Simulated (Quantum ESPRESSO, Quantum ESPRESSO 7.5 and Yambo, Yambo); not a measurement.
**RbBr (Fm-3m): G0W0 with Yambo, start to end**

Aim: the G0W0 gap of RbBr (Fm-3m) on PBE, step by step.

Method: PBE and many-body steps on it, plane waves, in Quantum ESPRESSO 7.5 and Yambo 5.3.0.

The database entry behind the starting cell differs from later determinations by our own check (about 0.5 % short), so it need not match the best structure at ambient conditions.

## Step 1: The structure

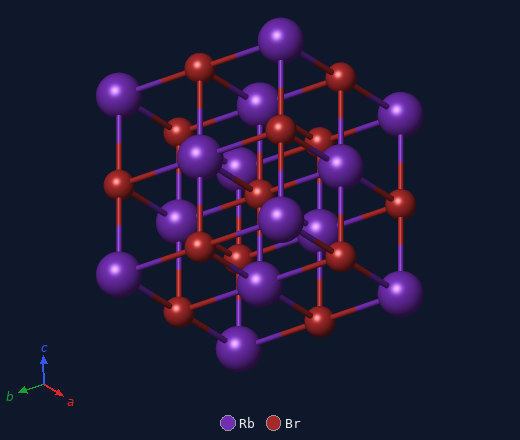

The cell as given, from a free direction (rubidium purple, bromine red). This picture shows the conventional cell, with its axes. Some periodic images of atoms are drawn too.

Coordinates:

```cif
data_structure
_symmetry_space_group_name_H-M 'Fm-3m'
_symmetry_Int_Tables_number 225
_cell_length_a 6.8540
_cell_length_b 6.8540
_cell_length_c 6.8540
_cell_angle_alpha 90.000
_cell_angle_beta 90.000
_cell_angle_gamma 90.000
_cell_volume 321.98
loop_
_atom_site_label
_atom_site_type_symbol
_atom_site_symmetry_multiplicity
_atom_site_Wyckoff_symbol
_atom_site_fract_x
_atom_site_fract_y
_atom_site_fract_z
_atom_site_occupancy
Rb1 Rb 4 a 0.00000 0.00000 0.00000 1
Br1 Br 4 b 0.50000 0.00000 0.00000 1
```

The cell and positions come from the Crystallography Open Database and are kept as given unless a step says otherwise.

## Step 2: Ground state

This step: Quantum ESPRESSO 7.5; DFT, PBE, plane waves, norm-conserving pseudopotentials.

The ground-state density comes first.

pw.in reads:

```
&control
  calculation = 'scf'
  prefix = 'x'
  outdir = 'o'
  pseudo_dir = 'pseudo'
/
&system
  ibrav = 0
  nat = 2
  ntyp = 2
  ecutwfc = 76.0
  nbnd = 18
  force_symmorphic = .true.
/
&electrons
  conv_thr = 1e-10
  electron_maxstep = 80
  mixing_beta = 0.5
/
ATOMIC_SPECIES
  Rb 85.468 Rb.upf
  Br 79.904 Br.upf
CELL_PARAMETERS angstrom
  0.0000000000 3.4270000000 3.4270000000
  3.4270000000 0.0000000000 3.4270000000
  3.4270000000 3.4270000000 -0.0000000000
ATOMIC_POSITIONS crystal
  Rb 0.0000000000 0.0000000000 0.0000000000
  Br 0.5000000000 0.5000000000 0.5000000000
K_POINTS automatic
  6 6 6 0 0 0
```

On the command line:

```sh
OMP_NUM_THREADS=1 mpirun -n 4 pw.x -nk 4 -in pw.in > pw.out
```

The program printed:

```text
Program PWSCF v.7.5 starts

     This program is part of the open-source Quantum ESPRESSO suite
     for quantum simulation of materials; please cite
         "P. Giannozzi et al., J. Phys.:Condens. Matter 21 395502 (2009);
         "P. Giannozzi et al., J. Phys.:Condens. Matter 29 465901 (2017);
         "P. Giannozzi et al., J. Chem. Phys. 152 154105 (2020);
     in publications or presentations arising from this work. More details at
     Message from routine setup:
     using ibrav=0 with symmetry is DISCOURAGED, use correct ibrav instead

     G-vector sticks info

     bravais-lattice index     =            0
     lattice parameter (alat)  =       9.1586  a.u.
     unit-cell volume          =     543.2114 (a.u.)^3
     number of atoms/cell      =            2
     number of atomic types    =            2
     number of electrons       =        26.00
     number of Kohn-Sham states=           18
     kinetic-energy cutoff     =      76.0000  Ry
     charge density cutoff     =     304.0000  Ry
     scf convergence threshold =      1.0E-10
     mixing beta               =       0.5000
     number of iterations used =            8  plain     mixing
     Exchange-correlation= PBE
                           (   1   4   3   4   0   0   0)

     celldm(1)=   9.158576  celldm(2)=   0.000000  celldm(3)=   0.000000
     celldm(4)=   0.000000  celldm(5)=   0.000000  celldm(6)=   0.000000

     crystal axes: (cart. coord. in units of alat)
               a(1) = (   0.000000   0.707107   0.707107 )
               a(2) = (   0.707107   0.000000   0.707107 )
               a(3) = (   0.707107   0.707107  -0.000000 )

     reciprocal axes: (cart. coord. in units 2 pi/alat)
               b(1) = ( -0.707107  0.707107  0.707107 )
               b(2) = (  0.707107 -0.707107  0.707107 )
               b(3) = (  0.707107  0.707107 -0.707107 )
     Pseudo is Norm-conserving + core correction, Zval =  9.0
     Generated using ONCVPSP code by D. R. Hamann
     Using radial grid of 2308 points,  6 beta functions with:
     Pseudo is Norm-conserving + core correction, Zval = 17.0
     Generated using ONCVPSP code by D. R. Hamann
     Using radial grid of 1098 points,  6 beta functions with:
     Rb                9.00    85.46800     Rb( 1.00)
     Br               17.00    79.90400     Br( 1.00)

     48 Sym. Ops., with inversion, found

   Cartesian axes

     site n.     atom                  positions (alat units)
         1        Rb     tau(   1) = (   0.0000000   0.0000000   0.0000000  )
         2        Br     tau(   2) = (   0.7071068   0.7071068   0.7071068  )

     number of k points=    16
                       cart. coord. in units 2pi/alat
        k(    1) = (   0.0000000   0.0000000   0.0000000), wk =   0.0092593
        k(    2) = (   0.1178511   0.1178511  -0.1178511), wk =   0.0740741
        k(    3) = (   0.2357023   0.2357023  -0.2357023), wk =   0.0740741
        k(    4) = (  -0.3535534  -0.3535534   0.3535534), wk =   0.0370370
        k(    5) = (   0.2357023   0.0000000  -0.0000000), wk =   0.0555556
        k(    6) = (   0.3535534   0.1178511  -0.1178511), wk =   0.2222222
        k(    7) = (  -0.2357023  -0.4714045   0.4714045), wk =   0.2222222
        k(    8) = (  -0.1178511  -0.3535534   0.3535534), wk =   0.2222222
        k(    9) = (   0.0000000  -0.2357023   0.2357023), wk =   0.1111111
        k(   10) = (   0.4714045   0.0000000  -0.0000000), wk =   0.0555556
     [... 4 further rows ...]
        k(   15) = (  -0.1178511  -0.3535534   0.5892557), wk =   0.2222222
        k(   16) = (  -0.7071068   0.2357023   0.0000000), wk =   0.1111111

     Dense  grid:    48671 G-vectors     FFT dimensions: (  54,  54,  54)

     Initial potential from superposition of free atoms

     starting charge      25.9752, renormalised to      26.0000
     Starting wfcs are   14 randomized atomic wfcs +    4 random wfcs

     per-process dynamical memory:    42.4 Mb

     Self-consistent Calculation

     iteration #  1     ecut=    76.00 Ry     beta= 0.50

     Threshold (ethr) on eigenvalues was too large:
     Diagonalizing with lowered threshold

     total energy              =    -325.15258804 Ry
     estimated scf accuracy    <       0.04918918 Ry

     iteration #  2     ecut=    76.00 Ry     beta= 0.50

     total energy              =    -325.16242894 Ry
     estimated scf accuracy    <       0.00291083 Ry

     iteration #  3     ecut=    76.00 Ry     beta= 0.50

     total energy              =    -325.16295240 Ry
     estimated scf accuracy    <       0.00065592 Ry

     iteration #  4     ecut=    76.00 Ry     beta= 0.50

     total energy              =    -325.16304432 Ry
     estimated scf accuracy    <       0.00002130 Ry

     iteration #  5     ecut=    76.00 Ry     beta= 0.50

     total energy              =    -325.16305109 Ry
     estimated scf accuracy    <       0.00000826 Ry

     iteration #  6     ecut=    76.00 Ry     beta= 0.50

     total energy              =    -325.16305317 Ry
     estimated scf accuracy    <       0.00000010 Ry

     iteration #  7     ecut=    76.00 Ry     beta= 0.50

     total energy              =    -325.16305322 Ry
     estimated scf accuracy    <          2.6E-09 Ry

     iteration #  8     ecut=    76.00 Ry     beta= 0.50

     total energy              =    -325.16305322 Ry
     estimated scf accuracy    <          2.4E-09 Ry

     iteration #  9     ecut=    76.00 Ry     beta= 0.50

     total energy              =    -325.16305323 Ry
     estimated scf accuracy    <          2.6E-10 Ry

     iteration # 10     ecut=    76.00 Ry     beta= 0.50

     End of self-consistent calculation

          k = 0.0000 0.0000 0.0000 (  5985 PWs)   bands (ev):

   -55.9828 -55.9828 -55.9808 -55.9808 -55.9808 -22.2901 -10.0526  -6.3615
    -6.3615  -6.3615   2.1322   2.1322   2.1322   6.4965   9.4189   9.4189
     9.4189  10.3081

          k = 0.1179 0.1179-0.1179 (  6099 PWs)   bands (ev):

   -55.9828 -55.9828 -55.9808 -55.9808 -55.9808 -22.2877 -10.0634  -6.3634
    -6.3634  -6.3495   1.8288   2.0377   2.0377   7.1363   9.2855   9.7469
     9.7469  10.7146

          k = 0.2357 0.2357-0.2357 (  6084 PWs)   bands (ev):

   -55.9828 -55.9828 -55.9808 -55.9808 -55.9808 -22.2830 -10.0847  -6.3672
    -6.3672  -6.3258   1.3478   1.8610   1.8610   8.3844   9.4406  10.6605
    10.6605  11.7308

          k =-0.3536-0.3536 0.3536 (  6116 PWs)   bands (ev):

     [... further k-points ...]

     highest occupied, lowest unoccupied level (ev):     2.1322    6.4965

!    total energy              =    -325.16305323 Ry
     estimated scf accuracy    <          5.2E-11 Ry

     The total energy is the sum of the following terms:
     one-electron contribution =    -217.74047561 Ry
     hartree contribution      =     108.04149937 Ry
     xc contribution           =     -58.74476161 Ry
     ewald contribution        =    -156.71931538 Ry

     convergence has been achieved in  10 iterations

     XML data file, charge density, pseudopotentials, collected wavefunctions

=------------------------------------------------------------------------------=
   JOB DONE.
=------------------------------------------------------------------------------=
```

It took 24 s on 4 MPI ranks of Arm Neoverse N1, shared host; peak memory 0.33 GiB.

Numbers from this step:

```
total energy               : -4424.0687 eV
gap                        : 4.364 eV
k of the valence top       : 0, 0, 0
k of the conduction bottom : 0, 0, 0
least direct gap           : 4.364 eV
```

The gap is direct, at Γ.

## Step 3: Bands along the symmetry lines

Levels along a band path, at the cheap level, show where the edges lie and whether the meshes to come will hold them.

pw.in reads:

```
&control
  calculation = 'bands'
  prefix = 'x'
  outdir = 'o'
  pseudo_dir = 'pseudo'
/
&system
  ibrav = 0
  nat = 2
  ntyp = 2
  ecutwfc = 76.0
  nbnd = 19
  force_symmorphic = .true.
/
&electrons
  conv_thr = 1e-9
  electron_maxstep = 80
  diago_full_acc = .true.
  diago_thr_init = 5e-6
/
ATOMIC_SPECIES
  Rb 85.468 Rb.upf
  Br 79.904 Br.upf
CELL_PARAMETERS angstrom
  0.0000000000 3.4270000000 3.4270000000
  3.4270000000 0.0000000000 3.4270000000
  3.4270000000 3.4270000000 -0.0000000000
ATOMIC_POSITIONS crystal
  Rb 0.0000000000 0.0000000000 0.0000000000
  Br 0.5000000000 0.5000000000 0.5000000000
K_POINTS crystal
  50
  0.00000000 0.00000000 0.00000000 1
  0.06250000 0.00000000 0.06250000 1
  0.12500000 0.00000000 0.12500000 1
  0.18750000 0.00000000 0.18750000 1
  0.25000000 0.00000000 0.25000000 1
  0.31250000 0.00000000 0.31250000 1
  0.37500000 0.00000000 0.37500000 1
  0.43750000 0.00000000 0.43750000 1
  0.50000000 0.00000000 0.50000000 1
  0.51562500 0.03125000 0.51562500 1
  0.53125000 0.06250000 0.53125000 1
  0.54687500 0.09375000 0.54687500 1
  0.56250000 0.12500000 0.56250000 1
  0.57812500 0.15625000 0.57812500 1
  0.59375000 0.18750000 0.59375000 1
  0.60937500 0.21875000 0.60937500 1
  0.62500000 0.25000000 0.62500000 1
  0.37500000 0.37500000 0.75000000 1
  0.32812500 0.32812500 0.65625000 1
  0.28125000 0.28125000 0.56250000 1
  0.23437500 0.23437500 0.46875000 1
  0.18750000 0.18750000 0.37500000 1
  0.14062500 0.14062500 0.28125000 1
  0.09375000 0.09375000 0.18750000 1
  0.04687500 0.04687500 0.09375000 1
  0.00000000 0.00000000 0.00000000 1
  0.06250000 0.06250000 0.06250000 1
  0.12500000 0.12500000 0.12500000 1
  0.18750000 0.18750000 0.18750000 1
  0.25000000 0.25000000 0.25000000 1
  0.31250000 0.31250000 0.31250000 1
  0.37500000 0.37500000 0.37500000 1
  0.43750000 0.43750000 0.43750000 1
  0.50000000 0.50000000 0.50000000 1
  0.50000000 0.46875000 0.53125000 1
  0.50000000 0.43750000 0.56250000 1
  0.50000000 0.40625000 0.59375000 1
  0.50000000 0.37500000 0.62500000 1
  0.50000000 0.34375000 0.65625000 1
  0.50000000 0.31250000 0.68750000 1
  0.50000000 0.28125000 0.71875000 1
  0.50000000 0.25000000 0.75000000 1
  0.50000000 0.21875000 0.71875000 1
  0.50000000 0.18750000 0.68750000 1
  0.50000000 0.15625000 0.65625000 1
  0.50000000 0.12500000 0.62500000 1
  0.50000000 0.09375000 0.59375000 1
  0.50000000 0.06250000 0.56250000 1
  0.50000000 0.03125000 0.53125000 1
  0.50000000 0.00000000 0.50000000 1
```

The program printed:

```text
[banner, memory and clock lines left out]
Program PWSCF v.7.5 starts

     Atomic positions and unit cell read from directory:
     o/x.save/

     Message from routine setup:
     using ibrav=0 with symmetry is DISCOURAGED, use correct ibrav instead

     G-vector sticks info

     bravais-lattice index     =            0
     lattice parameter (alat)  =       9.1586  a.u.
     unit-cell volume          =     543.2114 (a.u.)^3
     number of atoms/cell      =            2
     number of atomic types    =            2
     number of electrons       =        26.00
     number of Kohn-Sham states=           19
     kinetic-energy cutoff     =      76.0000  Ry
     charge density cutoff     =     304.0000  Ry
     Exchange-correlation= PBE
                           (   1   4   3   4   0   0   0)

     celldm(1)=   9.158576  celldm(2)=   0.000000  celldm(3)=   0.000000
     celldm(4)=   0.000000  celldm(5)=   0.000000  celldm(6)=   0.000000

     crystal axes: (cart. coord. in units of alat)
               a(1) = (   0.000000   0.707107   0.707107 )
               a(2) = (   0.707107   0.000000   0.707107 )
               a(3) = (   0.707107   0.707107  -0.000000 )

     reciprocal axes: (cart. coord. in units 2 pi/alat)
               b(1) = ( -0.707107  0.707107  0.707107 )
               b(2) = (  0.707107 -0.707107  0.707107 )
               b(3) = (  0.707107  0.707107 -0.707107 )
     Pseudo is Norm-conserving + core correction, Zval =  9.0
     Generated using ONCVPSP code by D. R. Hamann
     Using radial grid of 2308 points,  6 beta functions with:
     Pseudo is Norm-conserving + core correction, Zval = 17.0
     Generated using ONCVPSP code by D. R. Hamann
     Using radial grid of 1098 points,  6 beta functions with:
     Rb                9.00    85.46800     Rb( 1.00)
     Br               17.00    79.90400     Br( 1.00)

     48 Sym. Ops., with inversion, found

   Cartesian axes

     site n.     atom                  positions (alat units)
         1        Rb     tau(   1) = (   0.0000000   0.0000000   0.0000000  )
         2        Br     tau(   2) = (   0.7071068   0.7071068   0.7071068  )

     number of k points=    50
                       cart. coord. in units 2pi/alat
        k(    1) = (   0.0000000   0.0000000   0.0000000), wk =   0.0400000
        k(    2) = (   0.0000000   0.0883883   0.0000000), wk =   0.0400000
        k(    3) = (   0.0000000   0.1767767   0.0000000), wk =   0.0400000
[...]
[... 38 further rows ...]
        k(   49) = (   0.0441942   0.7071068   0.0000000), wk =   0.0400000
        k(   50) = (   0.0000000   0.7071068   0.0000000), wk =   0.0400000

     Dense  grid:    48671 G-vectors     FFT dimensions: (  54,  54,  54)

     The potential is recalculated from file :
     o/x.save/charge-density

     Starting wfcs are   14 randomized atomic wfcs +    5 random wfcs

     Band Structure Calculation

     End of band structure calculation

          k = 0.0000 0.0000 0.0000 (  5985 PWs)   bands (ev):

   -55.9826 -55.9826 -55.9807 -55.9807 -55.9807 -22.2901 -10.0526  -6.3615
    -6.3615  -6.3615   2.1322   2.1322   2.1322   6.4965   9.4189   9.4189
     9.4189  10.3081  10.3082

          k = 0.0000 0.0884 0.0000 (  6070 PWs)   bands (ev):

   -55.9826 -55.9826 -55.9807 -55.9807 -55.9807 -22.2896 -10.0546  -6.3642
[...]
9.5187  10.3390  10.4338

          k = 0.0000 0.1768 0.0000 (  6066 PWs)   bands (ev):

[...]
9.8118  10.4295  10.7897

          k =-0.0000 0.2652 0.0000 (  6074 PWs)   bands (ev):

[...]
k = 0.0000 0.4419-0.0000 (  6090 PWs)   bands (ev):

[...]
k =-0.0000 0.5303 0.0000 (  6086 PWs)   bands (ev):

[...]
k = 0.0000 0.6187-0.0000 (  6086 PWs)   bands (ev):

[...]
k = 0.4640 0.4640-0.0000 (  6051 PWs)   bands (ev):

[...]
k = 0.3315 0.3315-0.0000 (  6079 PWs)   bands (ev):

[...]
k = 0.3094 0.7071-0.0000 (  6052 PWs)   bands (ev):

[...]
k = 0.2210 0.7071-0.0000 (  6066 PWs)   bands (ev):

[...]
k = 0.1768 0.7071-0.0000 (  6062 PWs)   bands (ev):

[...]
k = 0.0442 0.7071 0.0000 (  6056 PWs)   bands (ev):

[...]
11.3692  11.5546  12.9881

          k = 0.0000 0.7071 0.0000 (  6074 PWs)   bands (ev):

   -55.9826 -55.9826 -55.9807 -55.9807 -55.9807 -22.2780  -9.9993  -6.5435
    -6.4335  -6.4335   1.6599   1.9738   1.9738   7.7485   9.2663  11.3356
    11.3440  11.5759  12.9667

     XML data file, pseudopotentials, collected wavefunctions
```

Elapsed: 23 s, on 4 MPI ranks; peak memory 0.27 GiB.

This step gave:

* gap: 4.364 eV
* k of the valence top: 0, 0, 0
* k of the conduction bottom: 0, 0, 0
* least direct gap: 4.364 eV

The gap is 4.364 eV, as in the run before at this level.

Electronic bands along the path, in eV, zero at the top of the highest filled band:

| point | band 10 | band 11 | band 12 | band 13 | band 14 | band 15 | band 16 | band 17 |
| --- | --- | --- | --- | --- | --- | --- | --- | --- |
| Γ | -8.49 | 0.00 | 0.00 | 0.00 | 4.36 | 7.29 | 7.29 | 7.29 |
| X | -8.57 | -0.47 | -0.16 | -0.16 | 5.62 | 7.13 | 9.20 | 9.21 |
| U | -8.52 | -0.49 | -0.41 | -0.26 | 6.35 | 8.13 | 8.16 | 8.87 |
| jump to K | -8.52 | -0.49 | -0.41 | -0.26 | 6.35 | 8.13 | 8.16 | 8.87 |
| Γ | -8.49 | 0.00 | 0.00 | 0.00 | 4.36 | 7.29 | 7.29 | 7.29 |
| L | -8.45 | -0.99 | -0.35 | -0.35 | 6.82 | 7.72 | 9.49 | 9.49 |
| W | -8.48 | -0.49 | -0.35 | -0.35 | 7.09 | 7.09 | 8.27 | 8.62 |
| X | -8.57 | -0.47 | -0.16 | -0.16 | 5.62 | 7.13 | 9.20 | 9.21 |

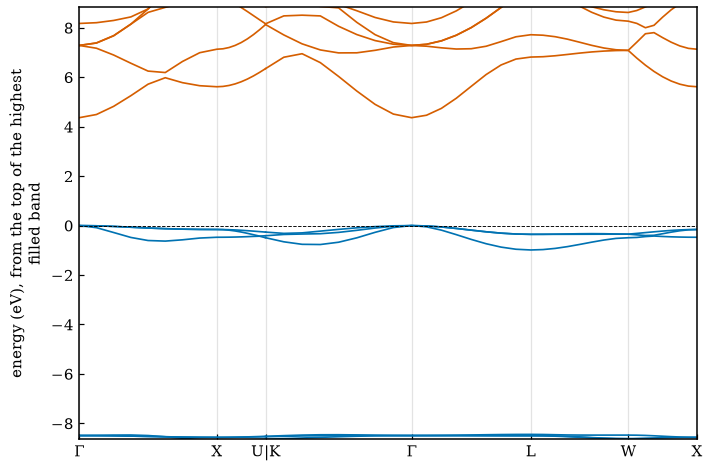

Electronic bands along the path; lines of filled and empty bands in two colours.

(Continued in part 2 of 2.)

[Paths, hosts, dates, memory and timing lines, banners, echoed tables and standing remarks are left out of the program output.]

[Logs are printed without paths, hosts, clocks, repeated set-up lines and the standing remarks that a program may print on its own settings, such as how far it seeks lower states.]

[Runs of the session that timed out or met a known fault of the program may be left out.]

[Hosts, paths, dates, database ids (printed as entryN), source tags and the programs' standing remarks are cut or masked in the printed files.]
